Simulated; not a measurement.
**Al6Ru (Cmcm): relaxation for a chemical potential**

Wanted: Al6Ru (Cmcm) at rest, in the settings of the defect cells.

Main program and level: unnamed code; plane-wave PAW DFT, r2SCAN; relaxation of a reference phase for chemical potentials; PAW set soft_1.

## Step 1: Set-up

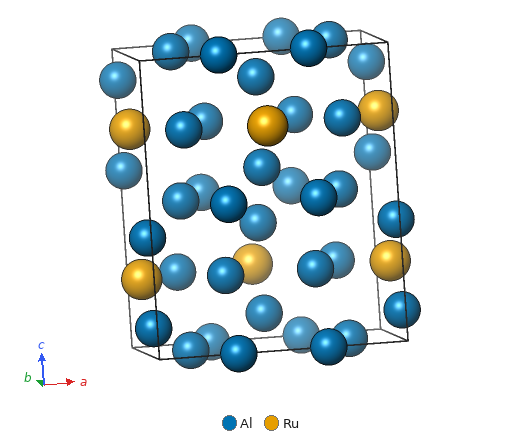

The cell as given, slightly off an axis (aluminium blue, ruthenium orange). This picture shows the conventional cell, with its axes. Some periodic images of atoms are drawn too.

## Step 2: Reference phase

Cell and atoms are relaxed together, until forces and stress fall under their thresholds.

r2scan/input.yaml

```yaml
crystal:
  lattice:
    - [3.7297717, -3.2601281, 0.0]
    - [3.7297717, 3.2601281, 0.0]
    - [0.0, 0.0, 8.9130047]
  atoms:
    - { symbol: Al, position: [0.31901488, 0.31901488, 0.0] }
    - { symbol: Al, position: [0.68098512, 0.68098512, 0.5] }
    - { symbol: Al, position: [0.68098512, 0.68098512, 0.0] }
    - { symbol: Al, position: [0.31901488, 0.31901488, 0.5] }
    - { symbol: Al, position: [0.8571994, 0.1428006, 0.09841014] }
    - { symbol: Al, position: [0.1428006, 0.8571994, 0.59841014] }
    - { symbol: Al, position: [0.8571994, 0.1428006, 0.40158986] }
    - { symbol: Al, position: [0.1428006, 0.8571994, 0.90158986] }
    - { symbol: Al, position: [0.02104558, 0.617227, 0.25] }
    - { symbol: Al, position: [0.97895442, 0.382773, 0.75] }
    - { symbol: Al, position: [0.382773, 0.97895442, 0.25] }
    - { symbol: Al, position: [0.617227, 0.02104558, 0.75] }
    - { symbol: Ru, position: [0.53502658, 0.46497342, 0.25] }
    - { symbol: Ru, position: [0.46497342, 0.53502658, 0.75] }
basis:
  ecutwfc: 500
  xc_grid: 2
hamiltonian:
  xc: r2scan
  pseudopotentials: { kind: paw, paw: { folder: soft_1 } }
kpoints:
  mp_grid: { grid: [8, 8, 5] }
scf:
  occupations: { method: fermi_dirac, width: 0.05 }
  max_iter: 150
output:
  forces: true
  stress: true
relax:
  f_tol: 0.01
  max_steps: 60
  cell: {}
checkpoint:
  write: "../r2scan.run"
  compress: false
  write_wavefunctions: false
  write_every: 100000
```

Run with:

```sh
$ dft run input.yaml --threads 4 --pin off --max-ram 6594MiB --backend cpu --events-out ev --progress --plain --runs-dir out
```

Numbers of over 12 decimals in the logs are rounded to 6 here.

The program printed:

```text
[... repeated set-up lines and file paths are left out, and long positions are rounded to six places ...]
Engine: dft, aarch64-unknown-linux-gnu
Pseudopotentials: kind: paw
Pseudopotential: Al, paw, valence charge 3, recommended cutoff 500 eV (meta_gga), soft_1/Al.paw
Pseudopotential: Ru, paw, valence charge 16, recommended cutoff 500 eV (meta_gga), soft_1/Ru.paw
Functional definition: r2SCAN
  parameter k0 = 0.174
  parameter k1 = 0.065
  parameter a1 = 4.9479
  exchange = r2scan_x(k0 = k0, k1 = k1, a1 = a1)
  correlation = r2scan_c
Crystal: 14 atoms, lattice volume = 216.756 Å³
Basis set: ecut = 500 eV, 5511 PW (Γ), exchange–correlation on 80×80×144 points (8 copies of the dense FFT grid, shifted against one another)
Bands: 48, of which v1, the nominal top of the filled ones, is band 34 counted from 1 (33 counted from 0)
Symmetry: 8 space group operations
Space group: Cmcm (ITA 63), of the structure as read, at distance tolerance 6.0e-5 Å
k-points: 63 of 320
Non-local potential: Al, projectors of the file, l = 0: 2, l = 1: 2, l = 2: 1
Non-local potential: Ru, projectors of the file, l = 0: 3, l = 1: 2, l = 2: 2, l = 3: 1
PAW form: soft (Blöchl's): semilocal exchange-correlation on the pseudo side does not see the compensation charge
PAW frozen core: Al, regenerated for the run's functional (the file was generated under x = pbe(κ = 0.804, μ = 0.219515), c = pbe(β = 0.066725))
PAW frozen core: Ru, regenerated for the run's functional (the file was generated under x = pbe(κ = 0.804, μ = 0.219515), c = pbe(β = 0.066725))
PAW one-centre angular grid: Al, 302 points (default); XC on 160 Gauss nodes
PAW one-centre angular grid: Ru, 590 points (default); XC on 160 Gauss nodes
Initial density: superposition of atomic densities (chi_scale 0.1, normalization cell, long waves kept (reshape's long-wave potential 0.01 eV rms))
Initial wavefunctions: pseudopotential atomic-orbital guess
Functional: x = r2scan, c = r2scan; τ floored in thin density (d = 2e-4 eV/Å³)
SCF iter   1: F=—  HF=-18274.698740 eV  |F-HF|=—  |Δ(HF+E_count)|=         —  Δρ=9.16e-2  dr2=2.72e1  dr2_τ=8.95e-1  ethr=3.10e-3  ⟨swp⟩=6.3  Hψ=13217  notcnv=0  defer=33
preconditioner: auto → Kerker (q_TF=auto, 2.249 Å⁻¹)  [metal: Δε(μ)=0.011 eV  Ē_g=7.056 eV  σ=0.050 eV  W_gap=0.05  n_scr=42 (ndim 8)  ℏωp=18.2 eV  f_vac=0.000  D(μ)=3.50/eV (n_scr^D=18)]
SCF iter   2: F=—  HF=-18272.139902 eV  |F-HF|=—  |Δ(HF+E_count)|=    2.56e0  Δρ=4.19e-2  dr2=7.32e0  dr2_τ=1.92e0  ethr=3.10e-3  ⟨swp⟩=4.0  Hψ=7860  notcnv=0  defer=259
SCF iter   3: F=—  HF=-18271.446295 eV  |F-HF|=—  |Δ(HF+E_count)|=   6.94e-1  Δρ=1.87e-2  dr2=8.87e-1  dr2_τ=8.23e-3  ethr=3.10e-3  ⟨swp⟩=2.3  Hψ=5250  notcnv=0  defer=256
SCF iter   4: F=—  HF=-18271.317324 eV  |F-HF|=—  |Δ(HF+E_count)|=   1.29e-1  Δρ=3.45e-3  dr2=6.14e-2  dr2_τ=4.56e-3  ethr=1.30e-3  ⟨swp⟩=2.9  Hψ=5466  notcnv=0  defer=257
SCF iter   5: F=—  HF=-18271.315424 eV  |F-HF|=—  |Δ(HF+E_count)|=   1.90e-3  Δρ=1.12e-3  dr2=5.85e-3  dr2_τ=1.88e-4  ethr=9.03e-5  ⟨swp⟩=1.1  Hψ=2836  notcnv=0  defer=257
SCF iter   6: F=—  HF=-18271.315253 eV  |F-HF|=—  |Δ(HF+E_count)|=   1.71e-4  Δρ=1.71e-4  dr2=5.64e-5  dr2_τ=3.83e-6  ethr=8.60e-6  ⟨swp⟩=2.2  Hψ=3641  notcnv=0  defer=257
SCF iter   7: F=—  HF=-18271.315354 eV  |F-HF|=—  |Δ(HF+E_count)|=   1.01e-4  Δρ=4.45e-5  dr2=7.85e-6  dr2_τ=3.62e-7  ethr=8.30e-8  ⟨swp⟩=2.0  Hψ=5043  notcnv=0  defer=257
SCF iter   8: F=—  HF=-18271.315355 eV  |F-HF|=—  |Δ(HF+E_count)|=   1.20e-6  Δρ=8.70e-6  dr2=2.44e-7  dr2_τ=5.22e-9  ethr=1.15e-8  ⟨swp⟩=2.0  Hψ=4385  notcnv=0  defer=257
SCF iter   9: F=-18271.315355 eV  HF=-18271.315355 eV  |F-HF|=1.17e-8  |Δ(HF+E_count)|=   3.15e-7  Δρ=2.61e-6  dr2=2.00e-8  dr2_τ=7.42e-10  ethr=1.47e-10  ⟨swp⟩=4.0  Hψ=9285  notcnv=0
SCF 1 converged in 9 iterations: F = -18271.315355 eV  dr2 = 2.00e-8
  greatest PAW one-centre occupation: 0.999 electrons in one spin orbital (limit 2), on the Ru atom at site 13 (counted from 0), in its partial waves of l = 0
relax step   1: F+E_penalty+E_count = -18271.31535522 eV  Δ(F+E_penalty+E_count) = +0.000e0 eV  max|allowed force component| = 3.650e-2 eV/Å  Δτ_max = 0.0000 Å  P = +0.201 GPa  Ω = 216.756 Å³  (9 SCF iters, dr2 threshold 1.00e-7 eV, accepted)
[... the SCF cycles and remarks between the steps are left out from here to the last step ...]
relax step   2: F+E_penalty+E_count = -18271.31679602 eV  Δ(F+E_penalty+E_count) = -1.441e-3 eV  max|allowed force component| = 1.419e-2 eV/Å  Δτ_max = 0.0075 Å  P = -0.064 GPa  Ω = 217.209 Å³  energy of the carried Pulay correction = -4.078e-5 eV  (5 SCF iters, dr2 threshold 5.05e-7 eV, accepted)
relax step   3: F+E_penalty+E_count = -18271.31691777 eV  Δ(F+E_penalty+E_count) = -1.217e-4 eV  max|allowed force component| = 3.662e-3 eV/Å  Δτ_max = 0.0012 Å  P = -0.006 GPa  Ω = 217.126 Å³  energy of the carried Pulay correction = -3.337e-5 eV  (5 SCF iters, dr2 threshold 2.84e-8 eV, accepted)
Initial wavefunctions: pseudopotential atomic-orbital guess (no wavefunctions were taken with the density)
iter 1 solved again at ethr=6.40e-7 eV; its pass at ethr=3.10e-3 eV (dr2=4.35e-4 eV) is discarded
SCF iter   1: F=—  HF=-18271.316742 eV  |F-HF|=—  |Δ(HF+E_count)|=         —  Δρ=9.35e-5  dr2=3.49e-7  dr2_τ=1.70e-8  ethr=6.40e-7  ⟨swp⟩=3.1  Hψ=21523  notcnv=0
eigensolver tolerance schedule: the retry pair's looser diagonalisation over-reported the residual by 1245.88 of it (diagonalisation noise at 0.35 of the residual, at the tolerance the schedule requests for it); [...]
SCF iter   2: F=—  HF=-18271.316917 eV  |F-HF|=—  |Δ(HF+E_count)|=   1.75e-4  Δρ=4.72e-5  dr2=9.16e-8  dr2_τ=4.84e-7  ethr=5.13e-10  ⟨swp⟩=2.1  Hψ=4740  notcnv=0
SCF iter   3: F=—  HF=-18271.316948 eV  |F-HF|=—  |Δ(HF+E_count)|=   3.11e-5  Δρ=2.38e-6  dr2=1.91e-8  dr2_τ=2.54e-9  ethr=1.35e-10  ⟨swp⟩=2.0  Hψ=4681  notcnv=0
SCF iter   4: F=—  HF=-18271.316948 eV  |F-HF|=—  |Δ(HF+E_count)|=   3.65e-9  Δρ=4.91e-7  dr2=4.30e-10  dr2_τ=2.41e-11  ethr=2.80e-11  ⟨swp⟩=2.4  Hψ=3773  notcnv=0
SCF iter   5: F=-18271.316948 eV  HF=-18271.316948 eV  |F-HF|=1.13e-10  |Δ(HF+E_count)|=  4.58e-10  Δρ=1.84e-7  dr2=7.84e-11  dr2_τ=4.14e-12  ethr=1.00e-12  ⟨swp⟩=4.0  Hψ=9280  notcnv=0
SCF 4 converged in 5 iterations: F = -18271.316948 eV  dr2 = 7.84e-11
relax step   4: F+E_penalty+E_count = -18271.31694789 eV  Δ(F+E_penalty+E_count) = -3.012e-5 eV  max|allowed force component| = 3.662e-3 eV/Å  Δτ_max = 0.0000 Å  P = -0.006 GPa  Ω = 217.126 Å³  stress off target by 1.49e-2 GPa  SCF on the basis re-selected at this cell (its energy is not comparable with the rows above)  (5 SCF iters)
basis re-selected at this cell: Δ(F+E_penalty+E_count) = -3.012e-5 eV, ΔP = -0.000 GPa vs the last step (what re-selecting the basis moved, of the pressure what is left beyond the Pulay correction that the steps carried, after the strain that the cell walked [...]
SCF converged after 5 iterations
Free energy (F): -18271.316948 eV
Harris-Foulkes:  -18271.316948 eV  (|F-HF|=1.13e-10)
Internal energy: -18271.282369 eV  (E = F + TS)
E sigma→0 (E₀):  -18271.299658 eV
Entropy (-TS):   -0.034579 eV (-2.470 meV/atom)
Fermi energy:    10.286120 eV
--- Per-component energies (eV) ---
  E_band       = -365.321460
  E_kinetic    = 1208.583116
  E_local      = -5411.709525  (includes V_loc(G=0)·N_el)
  E_nonlocal   = 941.375694
  E_hartree    = 2172.123209
  E_xc         = -753.010622
  E_vxc        = -865.647618  (∫ρ·V_xc dr)
  E_paw        = -12741.546688  (= ΣΔE_a)
  E_vpaw       = -633.298025  (= ΣTr[D̂ρ^β])
  E_aug_tail   = 0.001238  (compensation charges beyond the density's cutoff)
  E_vtau       = 51.127645  (kinetic-family band-sum trace: ∫τ·v_τ [+ j·A + Jᵃ·Aᵃ] dr)
  E_ewald      = -3685.755589
  E_core_change = -1.343202  (= ΣΔE_core)
  E_smearing   = -0.034579  (= −TS)
  E_closure    = -0.000000  (closes the sum)
  Σ components = -18271.316948   (vs F -18271.316948, Δ=0.00e0)
--- Forces (eV/Å), atoms counted from 1 ---
  atom   1  Al    -0.00163756    -0.00000000    -0.00000000
  atom   2  Al     0.00163756     0.00000000     0.00000000
  atom   3  Al     0.00163756     0.00000000    -0.00000000
  atom   4  Al    -0.00163756    -0.00000000     0.00000000
  atom   5  Al     0.00000000    -0.00007060     0.00366249
  atom   6  Al    -0.00000000     0.00007060     0.00366249
  atom   7  Al     0.00000000    -0.00007060    -0.00366249
  atom   8  Al    -0.00000000     0.00007060    -0.00366249
  atom   9  Al    -0.00206140     0.00007571     0.00000000
  atom  10  Al     0.00206140    -0.00007571     0.00000000
  atom  11  Al     0.00206140     0.00007571     0.00000000
  atom  12  Al    -0.00206140    -0.00007571     0.00000000
  atom  13  Ru     0.00000000    -0.00129424     0.00000000
  atom  14  Ru    -0.00000000     0.00129424     0.00000000
  max |Σ_I F_I| component: 1.41e-17 eV/Å
--- Stress (GPa, compression-positive) ---
       -0.004265       0.000000      -0.000000
        0.000000      -0.014941      -0.000000
       -0.000000      -0.000000       0.000049
  P = ⅓ Tr σ = -0.0064 GPa (-0.064 kbar)
--- Relaxed structure (3 steps of the walk, 3 accepted, 1 SCFs on fresh bases) ---
  F+E_penalty+E_count = -18271.31694789 eV   max|allowed force component| = 3.662e-3 eV/Å   (the final SCF, on the basis selected at the relaxed cell)
  cell:  # Å, volume = 217.1265 Å³
    - [3.729640, -3.256686, 0.0]
    - [3.729640, 3.256686, 0.0]
    - [0.0, 0.0, 8.937994]
  atoms:
    - { symbol: Al, position: [0.319475, 0.319475, 0] }
    - { symbol: Al, position: [0.680525, 0.680525, 0.500000] }
    - { symbol: Al, position: [0.680525, 0.680525, 0] }
    - { symbol: Al, position: [0.319475, 0.319475, 0.500000] }
    - { symbol: Al, position: [0.857497, 0.142503, 0.098687] }
    - { symbol: Al, position: [0.142503, 0.857497, 0.598687] }
    - { symbol: Al, position: [0.857497, 0.142503, 0.401313] }
    - { symbol: Al, position: [0.142503, 0.857497, 0.901313] }
    - { symbol: Al, position: [0.020624, 0.618532, 0.250000] }
    - { symbol: Al, position: [0.979376, 0.381468, 0.750000] }
    - { symbol: Al, position: [0.381468, 0.979376, 0.250000] }
    - { symbol: Al, position: [0.618532, 0.020624, 0.750000] }
    - { symbol: Ru, position: [0.535175, 0.464825, 0.250000] }
    - { symbol: Ru, position: [0.464825, 0.535175, 0.750000] }
```

The job ended after 75 s (4 threads of Arm Neoverse V1, shared host; peak memory 1 GiB; 4.9 min of CPU time).

Relaxation path:

```
step  energy less that of the first step (eV)  largest force component (eV/Å)  pressure (GPa)  volume (Å³)
   1                                   0.0000                          0.0365            0.20       216.76
   2                                  -0.0014                          0.0142           -0.06       217.21
   3                                  -0.0016                          0.0037           -0.01       217.13
  4*                                  -0.0016                          0.0037           -0.01       217.13
```

Relaxation steps marked * repeat the geometry before them on a plane-wave basis chosen anew for their cell, so energy and pressure can jump there.

The run keeps the 8 symmetry operations that it works with, so distortions that break them were not tested.

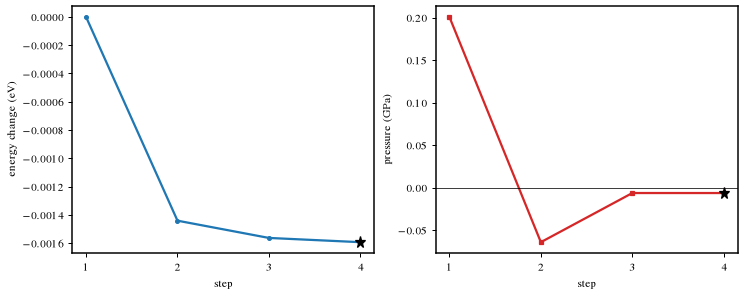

Energy and pressure along the relaxation. Stars mark steps on a basis chosen anew.

```
conventional cell, symmetrised  before  after  change
                         a (Å)   7.460  7.459  -0.0 %
                         b (Å)   6.520  6.513  -0.1 %
                         c (Å)   8.913  8.938  +0.3 %
              volume (Å³/atom)   15.48  15.51  +0.2 %
```

The relaxed structure:

```
Al Ru
1.0
     3.72964   -3.25669    0.00000
     3.72964    3.25669    0.00000
     0.00000    0.00000    8.93799
Al Ru
12 2
Direct
  0.31947 0.31947 0.00000
  0.68053 0.68053 0.50000
  0.68053 0.68053 0.00000
  0.31947 0.31947 0.50000
  0.85750 0.14250 0.09869
  0.14250 0.85750 0.59869
  0.85750 0.14250 0.40131
  0.14250 0.85750 0.90131
  0.02062 0.61853 0.25000
  0.97938 0.38147 0.75000
  0.38147 0.97938 0.25000
  0.61853 0.02062 0.75000
  0.53517 0.46483 0.25000
  0.46483 0.53517 0.75000
```

Numbers from this step:

```yaml
energy_per_atom_on_the_program_s_zero: -1305.0928 eV
```

The cell grew by 0.2 % in volume. From the first step to the last the energy fell by 0.002 eV, across changes of basis, and the largest move was 0.007 Å (Al9 and 3 other atoms alike).

## Step 3: Results

```json
{"formation energy from Al (fcc) and Ru (hcp)": "-0.342 eV/atom", "volume per atom, start and end": "15.48 and 15.51 Å³", "cell vectors at the end, lengths": "4.951, 4.951, 8.938 Å"}
```

The cell grew by 0.2 % in volume. From the first step to the last the energy fell by 0.002 eV, across changes of basis, and the largest move was 0.007 Å (Al9 and 3 other atoms alike). The energy per atom is on the program's own zero and has a meaning only in differences between runs alike.

[Logs are printed without paths, hosts, clocks, repeated set-up lines and the standing remarks that a program may print on its own settings, such as how far it seeks lower states.]

[Elemental Th, Pa, Ac and Ra were run at their measured lattice, without relaxation.]

[Hosts, paths, dates, database ids (printed as entryN), source tags and the programs' standing remarks are cut or masked in the printed files.]
